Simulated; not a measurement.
# Run report: Ru, single-point calculation

Ru (P6₃/mmc, 4 atoms in the cell), computed with DFT PBEsol, scalar-relativistic, plane waves, PAW, no spin polarisation.

The structure derives from an entry of the Crystallography Open Database. It belongs to a series of runs on one base structure; here: the relaxed cell repeated 2 times. Figures and captions count atoms from 1; the log counts them from 0 in places.

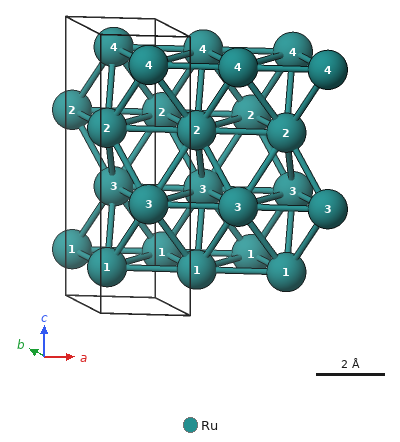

Figure 1. The structure (ball-and-stick view of the cell of the calculation, repeated 3 × 2 × 1, seen slightly off an axis; atoms are numbered from 1 in the order of the input). An atom can appear more than once, as a periodic image.

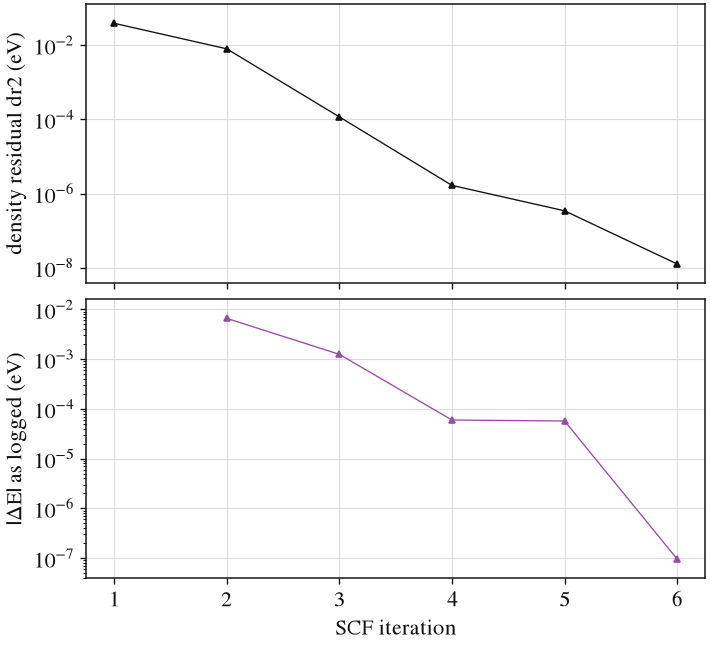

Figure 2. Convergence of the self-consistent field: density residual dr2 and size of the energy change against the SCF iteration. The residual falls at every step.

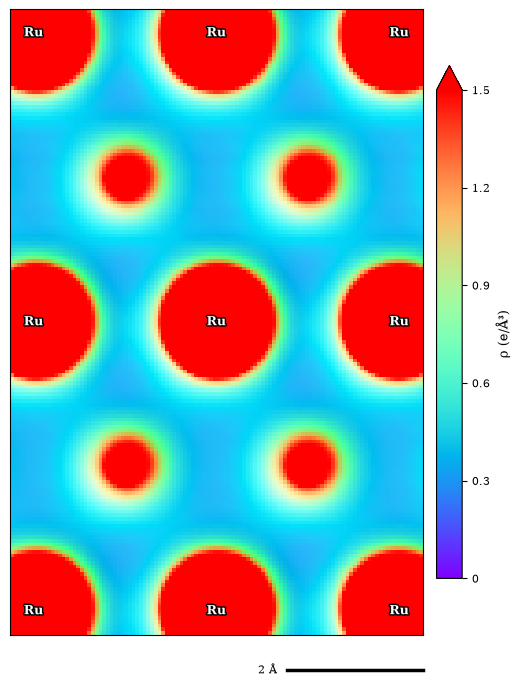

Figure 3. Valence pseudo-density on the (100) plane of the calculation cell. Atoms in the plane: Ru. Ru–Ru (2.69 Å): ρ at the midpoint is about 0.4 e/Å³. Away from the nuclei the density in this plane falls to 0.3 e/Å³ at its lowest. In a PAW calculation such maps are meaningful between the atoms, not at the nuclei.

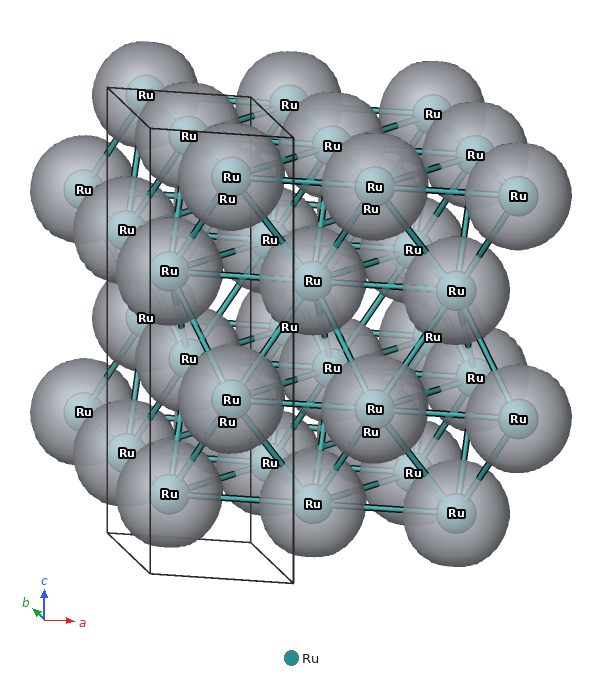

Figure 4. Isosurface of the valence pseudo-density at 0.8 e/Å³ (grey), seen at an oblique angle. Sticks mark near contacts. The outline is the calculation cell. At this value the density breaks into separate islands; it holds about 75 % of the electrons treated as valence (semicore included). It is pinched off along the Ru–Ru (2.63 Å) and Ru–Ru (2.69 Å) contacts. On the grid the lowest density along these lines, outside the cores, is 0.44 e/Å³ (Ru–Ru, 2.63 Å) and 0.4 e/Å³ (Ru–Ru, 2.69 Å).

The input and output of the run follow.

**The input**
```yaml
crystal:
  lattice:
    - [2.6895239996, 0.0, 0.0]
    - [-1.3447619998, 2.3291961078, 0.0]
    - [0.0, 0.0, 8.5038418981]
  atoms:
    - { symbol: Ru, position: [0.3333333333, 0.6666666667, 0.125] }
    - { symbol: Ru, position: [0.3333333333, 0.6666666667, 0.625] }
    - { symbol: Ru, position: [0.6666666667, 0.3333333333, 0.375] }
    - { symbol: Ru, position: [0.6666666667, 0.3333333333, 0.875] }
basis:
  ecutwfc: 420
kpoints:
  mp_grid: { grid: [12, 12, 4] }
hamiltonian:
  xc: pbesol
scf:
  occupations: { method: gaussian, width: 0.15 }
output:
  forces: true
  stress: true
  eigenvalues: true
  write_density: true
  write_potential: true
  elf: true
  volumetric_format: npy
```

Launched with:
```bash
dft run input.yaml --threads 2 --pin off --max-ram 5120MiB --backend cpu --events-out ev --progress --plain --runs-dir out
```

**The program's output**
```
Engine: dft, aarch64-unknown-linux-gnu
Pseudopotentials: kind: paw
Pseudopotential: Ru, paw, valence charge 16, recommended cutoff 420 eV (normal), Ru.paw
Functional definition: PBEsol
  exchange = pbesol_x
  correlation = pbesol_c
Crystal: 4 atoms, lattice volume = 53.272 Å³
Basis set: ecut = 420 eV, 1067 PW (Γ), exchange–correlation on 36×36×120 points (8 copies of the dense FFT grid, shifted against one another)
Bands: 39, of which v1, the nominal top of the filled ones, is band 32 counted from 1 (31 counted from 0)
Symmetry: 48 space group operations
Space group: P63/mmc (ITA 194), of the structure as read, at distance tolerance 3.8e-5 Å
k-points: 57 of 576
Non-local potential: Ru, projectors of the file, l = 0: 3, l = 1: 2, l = 2: 2, l = 3: 1
PAW form: soft (Blöchl's): semilocal exchange-correlation on the pseudo side does not see the compensation charge
PAW frozen core: Ru, regenerated for the run's functional, and the local potential with it (the file was generated under x = pbe(κ = 0.804, μ = 0.2195149727645171), c = pbe(β = 0.06672455060314922))
PAW one-centre angular grid: Ru, 590 points (default); XC on 64 Gauss nodes
Initial density: superposition of atomic densities (neutral atoms: chi_scale 0, normalization atom), corrected by the library's trained network
Initial wavefunctions: pseudopotential atomic-orbital guess
Functional: x = pbesol(κ = 0.804, μ = 0.12345679012345678), c = pbesol(β = 0.046)
SCF iter   1: F=—  HF=-23266.063662 eV  |F-HF|=—  |Δ(HF+E_count)|=         —  Δρ=1.09e-2  dr2=3.90e-2  ethr=1.77e-3  ⟨swp⟩=5.3  Hψ=7902  notcnv=0
preconditioner: auto → Kerker (q_TF=auto, 2.813 Å⁻¹)  [metal: Δε(μ)=0.020 eV  Ē_g=5.425 eV  σ=0.150 eV  W_gap=0.08  n_scr=24 (ndim 8)  ℏωp=28.8 eV  f_vac=0.000  D(μ)=2.85/eV (n_scr^D=38)]
SCF iter   2: F=—  HF=-23266.057046 eV  |F-HF|=—  |Δ(HF+E_count)|=   6.62e-3  Δρ=5.30e-3  dr2=7.99e-3  ethr=6.09e-5  ⟨swp⟩=2.5  Hψ=4084  notcnv=0
SCF iter   3: F=—  HF=-23266.055794 eV  |F-HF|=—  |Δ(HF+E_count)|=   1.25e-3  Δρ=8.42e-4  dr2=1.17e-4  ethr=1.25e-5  ⟨swp⟩=2.2  Hψ=3347  notcnv=0
SCF iter   4: F=—  HF=-23266.055854 eV  |F-HF|=—  |Δ(HF+E_count)|=   5.97e-5  Δρ=6.95e-5  dr2=1.66e-6  ethr=1.83e-7  ⟨swp⟩=2.6  Hψ=3871  notcnv=0
SCF iter   5: F=—  HF=-23266.055797 eV  |F-HF|=—  |Δ(HF+E_count)|=   5.71e-5  Δρ=2.62e-5  dr2=3.43e-7  ethr=2.59e-9  ⟨swp⟩=2.0  Hψ=3980  notcnv=0
SCF iter   6: F=-23266.055796 eV  HF=-23266.055796 eV  |F-HF|=2.96e-9  |Δ(HF+E_count)|=   9.53e-8  Δρ=5.80e-6  dr2=1.26e-8  ethr=1.56e-10  ⟨swp⟩=9.8  Hψ=13539  notcnv=0
SCF 1 converged in 6 iterations: F = -23266.055796 eV  dr2 = 1.26e-8
  greatest PAW one-centre occupation: 0.998 electrons in one spin orbital (limit 2), on the Ru atom at site 3 (counted from 0), in its partial waves of l = 0
SCF converged after 6 iterations
Free energy (F): -23266.055796 eV
Harris-Foulkes:  -23266.055796 eV  (|F-HF|=2.96e-9)
Internal energy: -23266.023098 eV  (E = F + TS)
E sigma→0 (E₀):  -23266.039447 eV
Entropy (-TS):   -0.032699 eV (-8.175 meV/atom)
Fermi energy:    23.966644 eV
--- Per-component energies (eV) ---
  E_band       = -188.233900
  E_kinetic    = 2059.012109
  E_local      = -4952.018441  (includes V_loc(G=0)·N_el)
  E_nonlocal   = 1378.632211
  E_hartree    = 1586.055294
  E_xc         = -759.349074
  E_vxc        = -956.662236  (∫ρ·V_xc dr)
  E_paw        = -13597.554857  (= ΣΔE_a)
  E_vpaw       = -889.303922  (= ΣTr[D̂ρ^β])
  E_aug_tail   = -0.000878  (compensation charges beyond the density's cutoff)
  E_ewald      = -8981.812646
  E_core_change = 1.013184  (= ΣΔE_core)
  E_smearing   = -0.032699  (= −TS)
  E_closure    = -0.000000  (closes the sum)
  Σ components = -23266.055796   (vs F -23266.055796, Δ=0.00e0)
--- Forces (eV/Å), atoms counted from 1 ---
  atom   1  Ru    -0.00000000     0.00000000     0.00000000
  atom   2  Ru    -0.00000000     0.00000000     0.00000000
  atom   3  Ru    -0.00000000    -0.00000000     0.00000000
  atom   4  Ru    -0.00000000    -0.00000000     0.00000000
  max |Σ_I F_I| component: 8.10e-17 eV/Å
--- Stress (GPa, compression-positive) ---
        0.026498       0.000000       0.000000
        0.000000       0.026498      -0.000000
        0.000000      -0.000000      -0.110507
  P = ⅓ Tr σ = -0.0192 GPa (-0.192 kbar)
--- Band table (eV; the first three rows and the last of 57) ---
  k-point 0: bands = ["-49.1699", "-49.0585", "-49.0585", "-48.9452", "-19.7156", "-19.1154", "-19.1154", "-18.7178", "-18.7178", "-18.6269", "-18.6269", "-18.6269", "-18.6269", "-18.5351", "-18.5351", "-18.4841", "15.7633", "17.5408", "17.7138", "17.7138", "21.0757", "21.0757", "21.0757", "21.0757", "21.1407", "21.1407", "21.2466", "21.2466", "21.4447", "21.9571", "21.9571", "22.4986", "22.4986", "24.5109", "24.5109", "24.5109", "24.5109", "25.1676", "25.1676"]
  k-point 1: bands = ["-49.1615", "-49.1014", "-49.0154", "-48.9539", "-19.6709", "-19.3485", "-18.8778", "-18.7109", "-18.7109", "-18.6618", "-18.6618", "-18.5919", "-18.5919", "-18.5421", "-18.5421", "-18.5334", "15.9419", "17.1356", "17.6010", "17.8727", "20.9503", "20.9691", "20.9691", "21.1439", "21.1439", "21.3023", "21.3023", "21.3549", "21.8506", "21.8506", "22.0104", "22.7441", "22.7441", "23.9273", "23.9273", "24.6285", "24.9329", "24.9329", "25.1784"]
  k-point 2: bands = ["-49.1375", "-49.1375", "-48.9786", "-48.9786", "-19.5427", "-19.5427", "-18.6912", "-18.6912", "-18.6912", "-18.6912", "-18.6726", "-18.6726", "-18.5621", "-18.5621", "-18.5621", "-18.5621", "16.4432", "16.4432", "17.7510", "17.7510", "21.0022", "21.0022", "21.0022", "21.0022", "21.1344", "21.1344", "21.5926", "21.5926", "21.5926", "21.5926", "23.2920", "23.2920", "23.2920", "23.2920", "23.3414", "23.3414", "25.1402", "25.1402", "25.1402"]
  k-point 56: bands = ["-48.9279", "-48.9279", "-48.9279", "-48.9279", "-19.3607", "-19.3607", "-19.3607", "-19.3607", "-19.3173", "-19.3173", "-19.0389", "-19.0389", "-18.8028", "-18.8028", "-18.8028", "-18.8028", "18.6483", "18.6483", "19.2832", "19.2832", "19.2832", "19.2832", "20.0684", "20.0684", "21.0659", "21.0659", "21.0659", "21.0659", "22.6622", "22.6622", "24.1227", "24.1227", "25.1244", "25.1244", "25.1244", "25.1244", "31.7280", "31.7280", "31.7280"]
```

**Results in brief**

```tsv
quantity	value
outcome	converged
space group (tolerance 0.01 Å)	P6₃/mmc (194)
electrons treated	64
free energy	−23266.0558 eV
Fermi energy	23.967 eV
gap on the k-point mesh	none (metallic)
pressure	−0.02 GPa
largest force (length of the vector)	under 0.001 eV/Å
hardware	2 threads of Arm Neoverse V2, 24 GiB of memory available, shared host
wall time	3.3 s (CPU time 6.4 s)
peak memory	0.37 GiB
```
